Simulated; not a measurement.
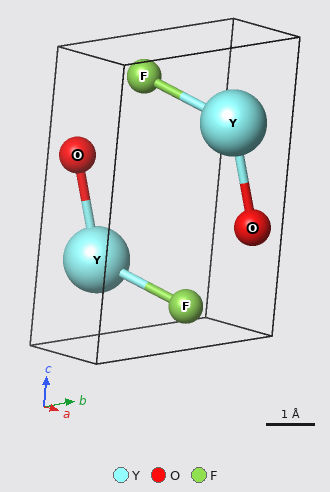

The structure (ball-and-stick view of the reduced cell, seen slightly off an axis).

**YOF: single-point calculation**

YOF (P-1, 6 atoms in the cell), computed with DFT PBE, scalar-relativistic, plane waves, PAW, no spin polarisation.

The structure derives from an entry of the Crystallography Open Database. It belongs to a series of runs on one base structure; here: band edges sought over the zone.

Input file
```yaml
crystal:
  lattice:
    - [1.9097517138, 1.102595666, 6.3696280235]
    - [-1.9097517138, 1.102595666, 6.3696280235]
    - [0.0554063059, -2.1732024865, 6.5544256367]
  atoms:
    - { symbol: "Y", position: [0.2447916848, 0.247972298, 0.2291015761] }
    - { symbol: "Y", position: [0.7552083152, 0.752027702, 0.7708984239] }
    - { symbol: O, position: [0.1197738969, 0.1223639144, 0.1244449537] }
    - { symbol: O, position: [0.8802261031, 0.8776360856, 0.8755550463] }
    - { symbol: F, position: [0.3663159126, 0.3653086024, 0.3783814433] }
    - { symbol: F, position: [0.6336840874, 0.6346913976, 0.6216185567] }
basis:
  ecutwfc: 420
kpoints:
  mp_grid: { grid: [6, 6, 6] }
  band_path: { path: [VBM, CBM], npoints: 2 }
hamiltonian:
  xc: pbe
scf:
  occupations: { method: gaussian, width: 0.02 }
output:
  forces: true
  stress: true
  eigenvalues: true
checkpoint:
  read: start.run
  write: ck
  compress: false
  write_wavefunctions: false
  write_every: 100000
```

Run on 1 thread of Arm Neoverse V2, 24 GiB of memory available, shared host.

Launch command:
```bash
dft run input.yaml --threads 1 --pin off --max-ram 2560MiB --backend cpu --events-out ev --progress --plain --runs-dir out
```

Output
```
basis.fft_grid_basis auto: the FFT boxes are laid along the combinations [[1, 0, -1], [-1, 1, 0], [0, 1, 0]] of the cell's own vectors, 3.769, 3.820 and 6.741 Å long. The dense box has 27×27×48 points. Along the cell's own vectors, as sized, it would have 48×48×48, 3.16 times as many. basis.fft_grid_basis: typed keeps the cell's own vectors: state it where this run's energies or levels are differenced outside the engine with another run's, or held beside a run that keeps those vectors.
Engine: dft, aarch64-unknown-linux-gnu
Pseudopotentials: kind: paw
Pseudopotential: Y, paw, valence charge 11, recommended cutoff 420 eV (normal), Y.paw
Pseudopotential: O, paw, valence charge 6, recommended cutoff 420 eV (normal), O.paw
Pseudopotential: F, paw, valence charge 7, recommended cutoff 420 eV (normal), F.paw
Functional definition: PBE
  parameter kappa = 0.804
  parameter beta = 0.06672455060314922
  exchange = pbe_x(kappa = kappa, mu = beta*pi^2/3)
  correlation = pbe_c(beta = beta)
Crystal: 6 atoms, lattice volume = 80.475 Å³
Basis set: ecut = 420 eV, 1575 PW (Γ), FFT grids on a1−a3, −a1+a2, a2, exchange–correlation on 54×54×96 points (8 copies of the dense FFT grid, shifted against one another)
Bands: 30, of which v1, the nominal top of the filled ones, is band 24 counted from 1 (23 counted from 0)
Symmetry: 2 space group operations
Space group: P-1 (ITA 2), of the structure as read, at distance tolerance 4.3e-5 Å
k-points: 112 of 216
Non-local potential: Y, projectors of the file, l = 0: 3, l = 1: 2, l = 2: 2, l = 3: 1
Non-local potential: O, projectors of the file, l = 0: 2, l = 1: 2, l = 2: 1
Non-local potential: F, projectors of the file, l = 0: 2, l = 1: 2, l = 2: 1
PAW form: soft (Blöchl's): semilocal exchange-correlation on the pseudo side does not see the compensation charge
PAW one-centre angular grid: Y, 590 points (default); XC on 64 Gauss nodes
PAW one-centre angular grid: O, 110 points (default); XC on 64 Gauss nodes
PAW one-centre angular grid: F, 110 points (default); XC on 64 Gauss nodes
Initial density: read from a saved state, or passed on in memory by an earlier SCF of this step, an earlier step, the calling program or the single point that the run made first
Initial wavefunctions: pseudopotential atomic-orbital guess
Functional: x = pbe(κ = 0.804, μ = 0.2195149727645171), c = pbe(β = 0.06672455060314922)
iter 1 solved again at ethr=1.51e-8 eV; its pass at ethr=3.10e-3 eV (dr2=7.25e-6 eV) is discarded
SCF iter   1: F=—  HF=-10461.616670 eV  |F-HF|=—  |Δ(HF+E_count)|=         —  Δρ=2.17e-6  dr2=3.97e-9  ethr=1.51e-8  ⟨swp⟩=3.5  Hψ=24065  notcnv=0
preconditioner: auto → Resta (q_TF=auto, 2.503 Å⁻¹)  ε∞=3.6  [insulator: Δε(μ)=4.977 eV  Ē_g=16.868 eV  σ=0.020 eV  W_gap=1.00  n_scr=26 (ndim 8)  ℏωp=27.5 eV  f_vac=0.061  D(μ)=0.00/eV (n_scr^D=0)  ε∞_Penn≈3.6]
SCF iter   2: F=-10461.616670 eV  HF=-10461.616670 eV  |F-HF|=7.42e-10  |Δ(HF+E_count)|=   8.70e-9  Δρ=1.23e-6  dr2=1.56e-9  ethr=8.28e-12  ⟨swp⟩=6.0  Hψ=12079  notcnv=0
SCF 1 converged in 2 iterations: F = -10461.616670 eV  dr2 = 1.56e-9
  greatest PAW one-centre occupation: 0.993 electrons in one spin orbital (limit 2), on the Y atom at site 1 (counted from 0), in its partial waves of l = 0
NSCF: frozen V_eff on 112 k-points
NSCF: frozen V_eff on 112 k-points
NSCF: frozen V_eff on 112 k-points
NSCF: frozen V_eff on 112 k-points
NSCF: frozen V_eff on 67 k-points
NSCF: frozen V_eff on 14 k-points
NSCF: frozen V_eff on 28 k-points
NSCF: frozen V_eff on 12 k-points
NSCF: frozen V_eff on 20 k-points
NSCF: frozen V_eff on 12 k-points
NSCF: frozen V_eff on 20 k-points
NSCF: frozen V_eff on 12 k-points
NSCF: frozen V_eff on 20 k-points
NSCF: frozen V_eff on 14 k-points
NSCF: frozen V_eff on 6 k-points
NSCF: frozen V_eff on 14 k-points
NSCF: frozen V_eff on 6 k-points
NSCF: frozen V_eff on 6 k-points
NSCF: frozen V_eff on 3 k-points
SCF converged after 2 iterations
Free energy (F): -10461.616670 eV
Harris-Foulkes:  -10461.616670 eV  (|F-HF|=7.42e-10)
Internal energy: -10461.616670 eV  (E = F + TS)
E sigma→0 (E₀):  -10461.616670 eV
Fermi energy:    10.433136 eV
--- Per-component energies (eV) ---
  E_band       = -219.576975
  E_kinetic    = 1378.609442
  E_local      = -2771.787049  (includes V_loc(G=0)·N_el)
  E_nonlocal   = 341.318307
  E_hartree    = 969.933769
  E_xc         = -658.935312
  E_vxc        = -797.668077  (∫ρ·V_xc dr)
  E_paw        = -6367.877418  (= ΣΔE_a)
  E_vpaw       = -309.926864  (= ΣTr[D̂ρ^β])
  E_aug_tail   = 0.009046  (compensation charges beyond the density's cutoff)
  E_ewald      = -3352.887455
  E_smearing   = -0.000000  (= −TS)
  E_closure    = -0.000000  (closes the sum)
  Σ components = -10461.616670   (vs F -10461.616670, Δ=0.00e0)
--- Forces (eV/Å), atoms counted from 1 ---
  atom   1  Y     -0.00290175     0.00452415     0.00046591
  atom   2  Y      0.00290175    -0.00452415    -0.00046591
  atom   3  O     -0.00035853     0.00124255    -0.00037574
  atom   4  O      0.00035853    -0.00124255     0.00037574
  atom   5  F     -0.00118200     0.00249896    -0.00061242
  atom   6  F      0.00118200    -0.00249896     0.00061242
  max |Σ_I F_I| component: 0.00e0 eV/Å
--- Stress (GPa, compression-positive) ---
        1.551002       0.965350       0.237462
        0.965350       0.190974       3.985105
        0.237462       3.985105      -0.792988
  P = ⅓ Tr σ = 0.3163 GPa (3.163 kbar)
--- Band table (eV; the first three rows and the last of 112) ---
  k-point 0: bands = ["-31.8276", "-31.7733", "-14.5265", "-13.6482", "-11.9948", "-11.7501", "-11.7462", "-11.6821", "-11.6692", "-11.6338", "-7.2954", "-7.1401", "3.6211", "3.7124", "3.8070", "4.4292", "4.6482", "4.6909", "6.2278", "6.4001", "6.5123", "6.9061", "7.0949", "7.8190", "13.3961", "14.0599", "14.2537", "14.5473", "14.9232", "15.4914"]
  k-point 1: bands = ["-31.8155", "-31.7682", "-14.5024", "-13.7753", "-12.2892", "-11.7958", "-11.7716", "-11.6979", "-11.6913", "-11.4328", "-7.1410", "-7.0458", "3.6204", "3.7767", "3.9535", "4.4849", "4.6270", "4.8359", "6.1226", "6.3459", "6.5559", "6.8404", "7.2074", "7.7437", "13.9462", "14.2279", "14.2684", "14.4254", "14.8086", "15.6324"]
  k-point 2: bands = ["-31.7889", "-31.7603", "-14.4639", "-14.0217", "-12.4921", "-12.0436", "-11.8242", "-11.7469", "-11.6382", "-11.3392", "-6.8428", "-6.8281", "3.6468", "3.8806", "3.8955", "4.5946", "4.7358", "5.1645", "5.8088", "6.2761", "6.7443", "7.0570", "7.4922", "7.6552", "13.7390", "14.2921", "14.4916", "15.1090", "15.2184", "15.9693"]
  k-point 111: bands = ["-31.8188", "-31.7823", "-14.4940", "-13.6458", "-12.3275", "-11.7380", "-11.7253", "-11.6867", "-11.6786", "-11.3013", "-7.3130", "-7.2086", "3.8306", "3.8532", "3.9583", "4.3196", "4.5161", "4.7667", "6.0049", "6.5439", "6.6104", "6.7624", "6.9147", "7.4661", "14.0071", "14.1206", "14.3094", "14.7665", "14.8587", "15.3775"]
```

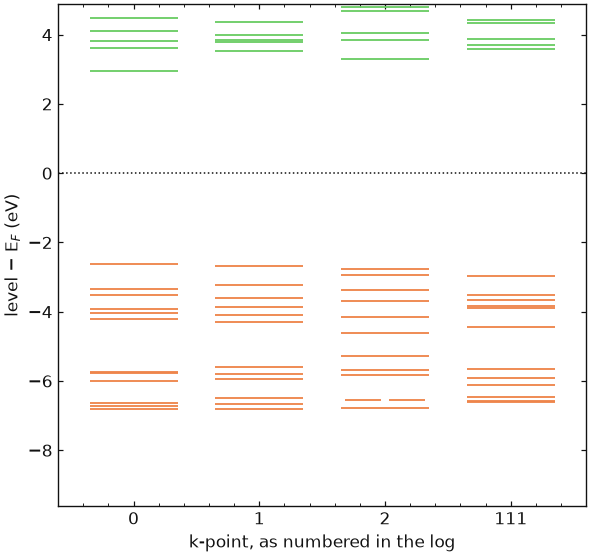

Kohn–Sham levels near the Fermi level (dotted) at the few k-points that the log prints; levels within 0.02 eV of each other stand side by side. Among these points the highest filled and lowest empty levels are 5.58 eV apart; the gap on the full mesh, 4.98 eV, has an edge at a point that isn't printed.

Results in brief

| quantity | value |
| --- | --- |
| outcome | converged |
| space group (tolerance 0.01 Å) | P-1 (2) |
| electrons treated | 48 |
| free energy | −10461.6167 eV |
| Fermi energy | 10.433 eV |
| gap on the k-point mesh | 4.98 eV |
| gap on the band path | 4.97 eV |
| pressure | 0.32 GPa |
| largest force (length of the vector) | 0.005 eV/Å |
| wall time | 34 s |
| peak memory | 0.46 GiB |
